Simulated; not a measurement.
**Ta2AlN3: one candidate of a structure search**

Where does this trial cell of Ta2AlN3 go when cell and atoms are let free?

Computed with an electronic-structure code (DFT PBE, scalar-relativistic, plane waves, PAW, unless a step's input says otherwise).

## 1. The starting structure

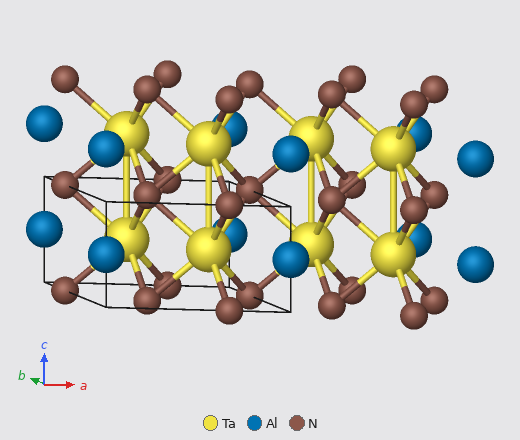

Start, viewed slightly off an axis; tantalum yellow, aluminium blue, nitrogen brown. 2×1×2 cells are drawn. Atoms on the faces are drawn again on the opposite ones.

Coordinates:

```cif
data_structure
_symmetry_space_group_name_H-M 'P-62m'
_symmetry_Int_Tables_number 189
_cell_length_a 5.4596
_cell_length_b 5.4596
_cell_length_c 3.0987
_cell_angle_alpha 90.000
_cell_angle_beta 90.000
_cell_angle_gamma 120.000
_cell_volume 79.99
loop_
_atom_site_label
_atom_site_type_symbol
_atom_site_symmetry_multiplicity
_atom_site_Wyckoff_symbol
_atom_site_fract_x
_atom_site_fract_y
_atom_site_fract_z
_atom_site_occupancy
Ta1 Ta 2 d 0.66667 0.33333 0.50000 1
Al1 Al 1 b 0.00000 0.00000 0.50000 1
N1 N 3 f 0.33333 0.33333 0.00000 1
```

The start is an ordering of an alloy on its end members' structure types: elements ordered on the sites of the TaN type, Ta/Al on Ta (P-62m, No. 189).

## 2. A first look at the guess

input.yaml reads:

```yaml
crystal:
  lattice:
    - [5.45960037, 0.0, 0.0]
    - [-2.72980019, 4.72815262, 0.0]
    - [0.0, 0.0, 3.09874329]
  atoms:
    - { symbol: Ta, position: [0.66666667, 0.33333333, 0.5] }
    - { symbol: Ta, position: [0.33333333, 0.66666667, 0.5] }
    - { symbol: Al, position: [0.0, 0.0, 0.5] }
    - { symbol: "N", position: [0.33333333, 0.33333333, 0.0] }
    - { symbol: "N", position: [0.0, 0.66666667, 0.0] }
    - { symbol: "N", position: [0.66666667, 0.0, 0.0] }
basis:
  ecutwfc: 420
kpoints:
  mp_grid: { grid: [6, 6, 6] }
hamiltonian:
  xc: pbe
scf:
  occupations: { method: gaussian, width: 0.1 }
  lower_state_search: "off"
output:
  forces: true
  stress: true
  eigenvalues: true
```

On the command line:

```bash
$ dft run input.yaml --threads 1 --pin off --max-ram 2560MiB --backend cpu --events-out ev --progress --plain --runs-dir out
```

Output, cut to the lines that bear on the results:

```text
Warning: RAYON_NUM_THREADS=1 ignored (pool sized by the plan → 1); use --threads N
[...]
Pseudopotentials: kind: paw
Pseudopotential: Ta, paw, valence charge 13, recommended cutoff 420 eV (normal), Ta.paw
Pseudopotential: Al, paw, valence charge 3, recommended cutoff 420 eV (normal), Al.paw
Pseudopotential: N, paw, valence charge 5, recommended cutoff 420 eV (normal), N.paw
Functional definition: PBE
[...]
Crystal: 6 atoms, lattice volume = 79.990 Å³
Basis set: ecut = 420 eV, 1565 PW (Γ), exchange–correlation on 80×80×48 points (8 copies of the dense FFT grid, shifted against one another)
Bands: 28, of which v1, the nominal top of the filled ones, is band 22 counted from 1 (21 counted from 0)
Symmetry: 12 space group operations
[...]
Free energy (F): -21555.860979 eV
[...]
E sigma→0 (E₀):  -21555.853554 eV
Entropy (-TS):   -0.014851 eV (-2.475 meV/atom)
Fermi energy:    12.713027 eV
[...]
--- Forces (eV/Å), atoms counted from 1 ---
  atom   1  Ta     0.00000000     0.00000000    -0.00000000
  atom   2  Ta    -0.00000000    -0.00000000    -0.00000000
  atom   3  Al     0.00000000     0.00000000    -0.00000000
  atom   4  N      0.58275266     1.00935721     0.00000000
  atom   5  N      0.58275266    -1.00935721     0.00000000
  atom   6  N     -1.16550532    -0.00000000    -0.00000000
[...]
--- Stress (GPa, compression-positive) ---
      -36.681632       0.000000      -0.000000
        0.000000     -36.681632       0.000000
       -0.000000       0.000000     -50.735139
  P = ⅓ Tr σ = -41.3661 GPa (-413.661 kbar)
--- Band table (eV; the first three rows and the last of 28) ---
[... band rows left out ...]
[...]
```

It took 2.6 s on 1 thread of Intel Xeon 6975P-C (Granite Rapids), shared host; peak memory 0.37 GiB.

The probe gives pressure -41.4 GPa, largest force 1.17 eV/Å, gap on this mesh none (metal). A guess like this is first relaxed loosely on the coarse mesh.

## 3. Spin check on a coarse mesh

Edit input.yaml of step 2 so:

```diff
@@ -6,4 +6,4 @@
   atoms:
-    - { symbol: Ta, position: [0.66666667, 0.33333333, 0.5] }
-    - { symbol: Ta, position: [0.33333333, 0.66666667, 0.5] }
+    - { symbol: Ta, position: [0.66666667, 0.33333333, 0.5], spin: 1.0 }
+    - { symbol: Ta, position: [0.33333333, 0.66666667, 0.5], spin: 1.0 }
     - { symbol: Al, position: [0.0, 0.0, 0.5] }
@@ -25 +25,4 @@
   eigenvalues: true
+  populations: true
+magnetization:
+  spin_polarized: true
```

On the command line:

```bash
$ dft run input.yaml --threads 1 --pin off --max-ram 2560MiB --backend cpu --events-out ev --progress --plain --runs-dir out
```

Output, cut to the lines that bear on the results:

```text
[...]
SCF converged after 15 iterations
Magnetization: 0.0000 μB (22.0000 up, 22.0000 down)
Absolute magnetization: 0.0000 μB (∫|ρ↑−ρ↓|, with the PAW one-centre terms)
Spin contamination: 0.0000 ħ² per cell (⟨S²⟩ above its minimum at these occupations)
[...]
       -0.000000       0.000000     -50.735296
  P = ⅓ Tr σ = -41.3661 GPa (-413.661 kbar)
--- Band table (eV; the first three rows and the last of 56) ---
[...]
--- Löwdin populations: 6 sites ---
  site symbol       q [e]    m [muB]
     0     Ta     12.0133     0.0000
     1     Ta     12.0133     0.0000
     2     Al      2.4630    -0.0000
     3      N      5.7476     0.0000
     4      N      5.7476     0.0000
     5      N      5.7476     0.0000
  spilling = 0.006083 (of n_electrons = 44.000000)
```

Run time: 9.9 s. Hardware: 1 thread of Intel Xeon 6975P-C (Granite Rapids), shared host; peak memory 0.42 GiB.

By site:

```tsv
atom	Löwdin electrons
Ta1	12.01
Ta2	12.01
Al3	2.46
N4	5.75
N5	5.75
N6	5.75
```

The Löwdin counts miss 0.27 of the 44 electrons, which the atomic orbitals do not span, so they are no charges.

The same cell is solved with trial moments on Ta. The largest site moment that stays is 0.00 μB and the cell's total 0.00 μB. The workflow keeps spin only above 0.25 μB on a site, so the next run goes without spin.

(Continued in part 2 of 3.)
